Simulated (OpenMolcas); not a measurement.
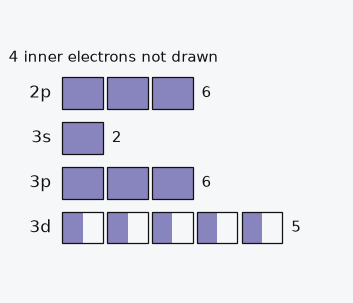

**Figure 1.** The outer shells of the leading configuration of the lowest level: a box for each of the 2l + 1 orbitals, shaded by the share of the shell that is filled, with the electron count at the right.

## Multiconfigurational calculation, with input and output: Fe³⁺

Fe³⁺, among 6 point charges of −1.5 e at 1.7 Å, octahedron (Oh), whose field is part of the energies. Computed at this level: state-averaged SS-CASPT2, IPEA shift 0.25, imaginary shift 0.1 hartree, closed shells 3s 3p correlated, active space 5 electrons in the shell 3d, basis ANO-RCC-VTZP, DKH2 scalar Hamiltonian, spin-orbit coupling by RASSI with atomic mean-field integrals (OpenMolcas).

### Summary

```tsv
quantity	value
outcome	converged; degenerate states are split by up to 319 cm⁻¹
energy of the lowest spin-free term	−1278.27187 hartree
energy of the lowest spin-orbit level	−1278.27200 hartree
CASPT2 correlation energy	−0.3751 hartree
largest spread among components of a term	318.9 cm⁻¹
lowest reference weight	0.943
hardware	1 CPU thread, shared host
wall time	13 s
```

### Notes

The components of ⁴T1, which symmetry makes degenerate, are split by 319 cm⁻¹ in CASPT2, and those of 11 more by over 50 cm⁻¹. This is an artefact; the levels of such states rest on averages and are uncertain by about as much. To bear in mind: point charges lack covalency, field too small at true ligand charges; small active space favours high spin, ground spin may be wrong.

### Input file
```
&GATEWAY
Coord
1

Fe 0.0 0.0 0.0
Basis=ANO-RCC-VTZP
Group=XYZ
NoMove
AngMom=0.0 0.0 0.0
AMFI
XField
3 Angstrom 0
1.700000 0.000000 0.000000 -1.500000
0.000000 1.700000 0.000000 -1.500000
0.000000 0.000000 1.700000 -1.500000
&SEWARD
&RASSCF
FileOrb=start.orb
Symmetry=1
Spin=6
nActEl=5 0 0
Inactive=3 6
Ras2=5 0
CIRoot=1 1 1
SDav=1
CIMx=300
Iter=120 100
PrWF=0.3
OrbListing=Nothing
MaxOrb=0
>>> COPY $Project.JobIph JOB001
&RASSCF
FileOrb=start.orb
Symmetry=1
Spin=4
nActEl=5 0 0
Inactive=3 6
Ras2=5 0
CIRoot=24 24 1
SDav=24
CIMx=300
Iter=120 100
PrWF=0.3
OrbListing=Nothing
MaxOrb=0
>>> COPY $Project.JobIph JOB002
&RASSCF
FileOrb=start.orb
Symmetry=1
Spin=2
nActEl=5 0 0
Inactive=3 6
Ras2=5 0
CIRoot=75 75 1
SDav=75
CIMx=300
Iter=120 100
PrWF=0.3
OrbListing=Nothing
MaxOrb=0
>>> COPY $Project.JobIph JOB003
&RASSI
NrOfJobIphs=3 1 24 75
1
1 2 3 4 5 6 7 8 9 10 11 12 13 14 15 16 17 18 19 20 21 22 23 24
1 2 3 4 5 6 7 8 9 10 11 12 13 14 15 16 17 18 19 20 21 22 23 24 25 26 27
28 29 30 31 32 33 34 35 36 37 38 39 40 41 42 43 44 45 46 47 48 49 50 51
52 53 54 55 56 57 58 59 60 61 62 63 64 65 66 67 68 69 70 71 72 73 74 75
IphNames
JOB001
JOB002
JOB003
EJob
SpinOrbit
DIPRint=1.0
SOCoupling=1000.0
Subsets=2
Property=9
'ANGMOM' 1 'ANGMOM' 2 'ANGMOM' 3 'MLTPL  1' 1 'MLTPL  1' 2 'MLTPL  1' 3
'AMFI' 1 'AMFI' 2 'AMFI' 3
SOProperty=3
'ANGMOM' 1 'ANGMOM' 2 'ANGMOM' 3
>>> COPY JOB001 $Project.JobIph
&CASPT2
Multistate=1 1
Frozen=2 3
IPEA=0.25
Imaginary=0.1
MaxIter=60
WThr=0.0 0.3 0.05
PrWF=0.5
NoMix
>>> COPY JOB002 $Project.JobIph
&CASPT2
Multistate=24 1 2 3 4 5 6 7 8 9 10 11 12 13 14 15 16 17 18 19 20 21 22
23 24
NoMult
Frozen=2 3
IPEA=0.25
Imaginary=0.1
MaxIter=60
WThr=0.0 0.3 0.05
PrWF=0.5
NoMix
>>> COPY JOB003 $Project.JobIph
&CASPT2
Multistate=75 1 2 3 4 5 6 7 8 9 10 11 12 13 14 15 16 17 18 19 20 21 22
23 24 25 26 27 28 29 30 31 32 33 34 35 36 37 38 39 40 41 42 43 44 45 46
47 48 49 50 51 52 53 54 55 56 57 58 59 60 61 62 63 64 65 66 67 68 69 70
71 72 73 74 75
NoMult
Frozen=2 3
IPEA=0.25
Imaginary=0.1
MaxIter=60
WThr=0.0 0.3 0.05
PrWF=0.5
NoMix
```

The file start.orb holds starting orbitals from an earlier step. A driver script formed the levels outside the program, from RASSI's spin-orbit matrix and the CASPT2 energies (for multi-state variants, the effective Hamiltonian), averaged over the components of each term or state. The log and the time are those of the CASPT2 step.

### Log (extracts)
```
--- CASPT2 ---
Orbital specifications:
      -----------------------

      Symmetry species                           1   2
                                                ag  au
      Frozen orbitals                            2   3
      Inactive orbitals                          1   3
      Active orbitals                            5   0
      Secondary orbitals                        22  23
      Deleted orbitals                           0   0
      Number of basis functions                 30  29
Type of calculation                        SS-CASPT2
      Fock operator                              state-specific
      IPEA shift                                 0.25
      Real shift                                 0.00
      Imaginary shift                            0.10
      The input orbitals will be transformed to quasi-canonical
Reference energy:       -1277.8967825139
      E2 (Non-variational):      -0.3750145182
      Shift correction:          -0.0000698685
      E2 (Variational):          -0.3750843867
      Total energy:           -1278.2718669005
      Residual norm:              0.0000000856
      Reference weight:           0.95724
      Contributions to the CASPT2 correlation energy
      Active & Virtual Only:         -0.0734270916
      One Inactive Excited:          -0.1976041925
      Two Inactive Excited:          -0.1039832341
::    CASPT2 Root  1     Total energy:  -1278.27186690
--- CASPT2 ---
Orbital specifications:
      -----------------------

      Symmetry species                           1   2
                                                ag  au
      Frozen orbitals                            2   3
      Inactive orbitals                          1   3
      Active orbitals                            5   0
      Secondary orbitals                        22  23
      Deleted orbitals                           0   0
      Number of basis functions                 30  29
Type of calculation                        SS-CASPT2
      Fock operator                              state-specific
      IPEA shift                                 0.25
      Real shift                                 0.00
      Imaginary shift                            0.10
      The input orbitals will be transformed to quasi-canonical
Reference energy:       -1277.7392469592
      E2 (Non-variational):      -0.3902342065
      Shift correction:          -0.0000986572
      E2 (Variational):          -0.3903328636
      Total energy:           -1278.1295798228
      Residual norm:              0.0000003172
      Reference weight:           0.95432
      Contributions to the CASPT2 correlation energy
      Active & Virtual Only:         -0.0836983841
      One Inactive Excited:          -0.1996625858
      Two Inactive Excited:          -0.1068732366
Reference energy:       -1277.7392469592
      E2 (Non-variational):      -0.3916888292
      Shift correction:          -0.0000972308
      E2 (Variational):          -0.3917860599
      Total energy:           -1278.1310330191
      Residual norm:              0.0000003359
      Reference weight:           0.95391
      Contributions to the CASPT2 correlation energy
      Active & Virtual Only:         -0.0843739592
      One Inactive Excited:          -0.2001714012
      Two Inactive Excited:          -0.1071434688
::    CASPT2 Root  1     Total energy:  -1278.12957982
::    CASPT2 Root  2     Total energy:  -1278.13103302
::    CASPT2 Root  3     Total energy:  -1278.13102802
::    CASPT2 Root  4     Total energy:  -1278.12366574
::    CASPT2 Root  5     Total energy:  -1278.12364293
::    CASPT2 Root  6     Total energy:  -1278.12366756
::    CASPT2 Root  7     Total energy:  -1278.12041513
::    CASPT2 Root  8     Total energy:  -1278.12012365
::    CASPT2 Root  9     Total energy:  -1278.11849115
::    CASPT2 Root 10     Total energy:  -1278.09460501
::    CASPT2 Root 11     Total energy:  -1278.09458444
::    CASPT2 Root 12     Total energy:  -1278.09450626
::    CASPT2 Root 13     Total energy:  -1278.08309848
::    CASPT2 Root 14     Total energy:  -1278.08309818
::    CASPT2 Root 15     Total energy:  -1278.08312071
::    CASPT2 Root 16     Total energy:  -1278.08854548
::    CASPT2 Root 17     Total energy:  -1278.08876297
::    CASPT2 Root 18     Total energy:  -1278.02385125
::    CASPT2 Root 19     Total energy:  -1278.02389980
::    CASPT2 Root 20     Total energy:  -1278.02387023
::    CASPT2 Root 21     Total energy:  -1278.01935877
::    CASPT2 Root 22     Total energy:  -1278.01288273
::    CASPT2 Root 23     Total energy:  -1278.01287846
::    CASPT2 Root 24     Total energy:  -1278.01287779
--- CASPT2 ---
Orbital specifications:
      -----------------------

      Symmetry species                           1   2
                                                ag  au
      Frozen orbitals                            2   3
      Inactive orbitals                          1   3
      Active orbitals                            5   0
      Secondary orbitals                        22  23
      Deleted orbitals                           0   0
      Number of basis functions                 30  29
Type of calculation                        SS-CASPT2
      Fock operator                              state-specific
      IPEA shift                                 0.25
      Real shift                                 0.00
      Imaginary shift                            0.10
      The input orbitals will be transformed to quasi-canonical
Reference energy:       -1277.6728071471
      E2 (Non-variational):      -0.3933289184
      Shift correction:          -0.0001313006
      E2 (Variational):          -0.3934602190
      Total energy:           -1278.0662673661
      Residual norm:              0.0000004616
      Reference weight:           0.95340
      Contributions to the CASPT2 correlation energy
      Active & Virtual Only:         -0.0850484910
      One Inactive Excited:          -0.2057270912
      Two Inactive Excited:          -0.1025533362
Reference energy:       -1277.6728071471
      E2 (Non-variational):      -0.3933289282
      Shift correction:          -0.0001313015
      E2 (Variational):          -0.3934602297
      Total energy:           -1278.0662673768
      Residual norm:              0.0000004615
      Reference weight:           0.95340
      Contributions to the CASPT2 correlation energy
      Active & Virtual Only:         -0.0850485013
      One Inactive Excited:          -0.2057270912
      Two Inactive Excited:          -0.1025533357
::    CASPT2 Root  1     Total energy:  -1278.06626737
::    CASPT2 Root  2     Total energy:  -1278.06626738
::    CASPT2 Root  3     Total energy:  -1278.06654464
::    CASPT2 Root  4     Total energy:  -1278.06179230
::    CASPT2 Root  5     Total energy:  -1278.05777541
::    CASPT2 Root  6     Total energy:  -1278.05850812
::    CASPT2 Root  7     Total energy:  -1278.05850825
::    CASPT2 Root  8     Total energy:  -1278.05781173
::    CASPT2 Root  9     Total energy:  -1278.05719356
::    CASPT2 Root 10     Total energy:  -1278.05719361
::    CASPT2 Root 11     Total energy:  -1278.05385318
::    CASPT2 Root 12     Total energy:  -1278.05378167
::    CASPT2 Root 13     Total energy:  -1278.04965925
::    CASPT2 Root 14     Total energy:  -1278.04439996
::    CASPT2 Root 15     Total energy:  -1278.04427798
::    CASPT2 Root 16     Total energy:  -1278.04427798
::    CASPT2 Root 17     Total energy:  -1278.03912346
::    CASPT2 Root 18     Total energy:  -1278.03911715
::    CASPT2 Root 19     Total energy:  -1278.03065978
::    CASPT2 Root 20     Total energy:  -1278.03088161
::    CASPT2 Root 21     Total energy:  -1278.03088161
::    CASPT2 Root 22     Total energy:  -1278.01931178
::    CASPT2 Root 23     Total energy:  -1278.02053412
::    CASPT2 Root 24     Total energy:  -1278.02053412
::    CASPT2 Root 25     Total energy:  -1278.01508141
::    CASPT2 Root 26     Total energy:  -1278.00903316
::    CASPT2 Root 27     Total energy:  -1278.00878316
::    CASPT2 Root 28     Total energy:  -1278.00878316
::    CASPT2 Root 29     Total energy:  -1278.00605731
::    CASPT2 Root 30     Total energy:  -1278.00634958
```

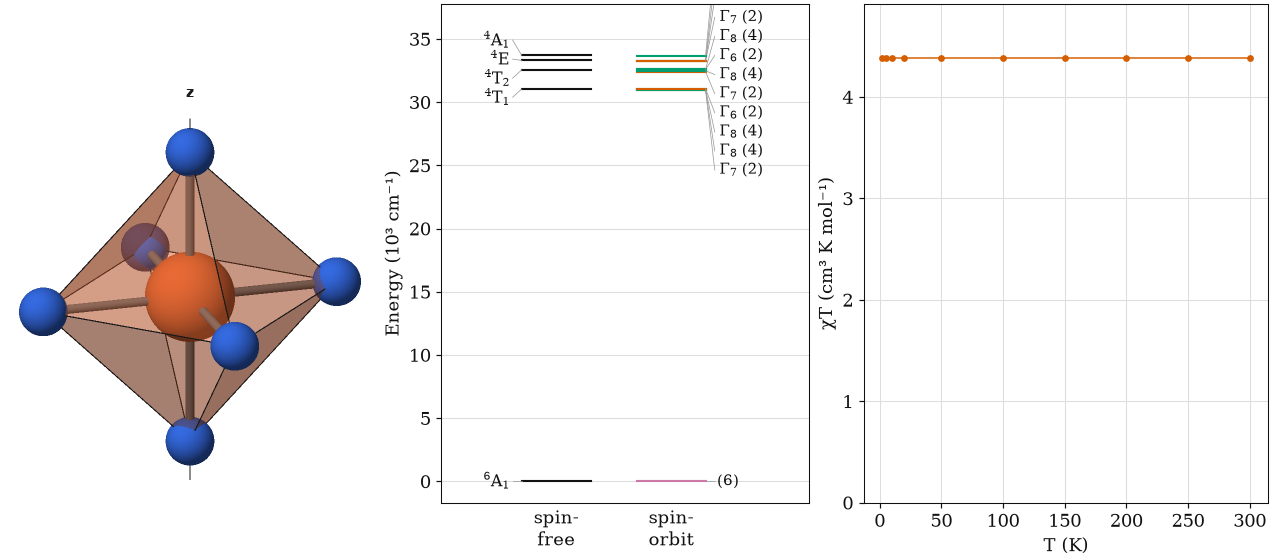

**Figure 2.** Fe³⁺ (3d⁵) among 6 point charges of −1.5 e at 1.7 Å, arranged as: octahedron (Oh), with its levels and susceptibility. Labels give the representation in O, Td, D4 or D3 as the site allows (double group for half-integer spin) where it could be assigned and, in brackets, the degeneracy; spin-free states, where drawn, share the zero of the spin-orbit levels. Powder susceptibility by Van Vleck's formula. The ground level is 6-fold degenerate, 100 % from states of spin multiplicity 6. The next level lies at 31,000 cm⁻¹ (Γ₇). The lowest spin-free state is ⁶A₁, from the free-ion S term. χT is 4.39 cm³ K mol⁻¹ at 2 K and 4.39 at 300 K, an effective moment of 5.92 μB.
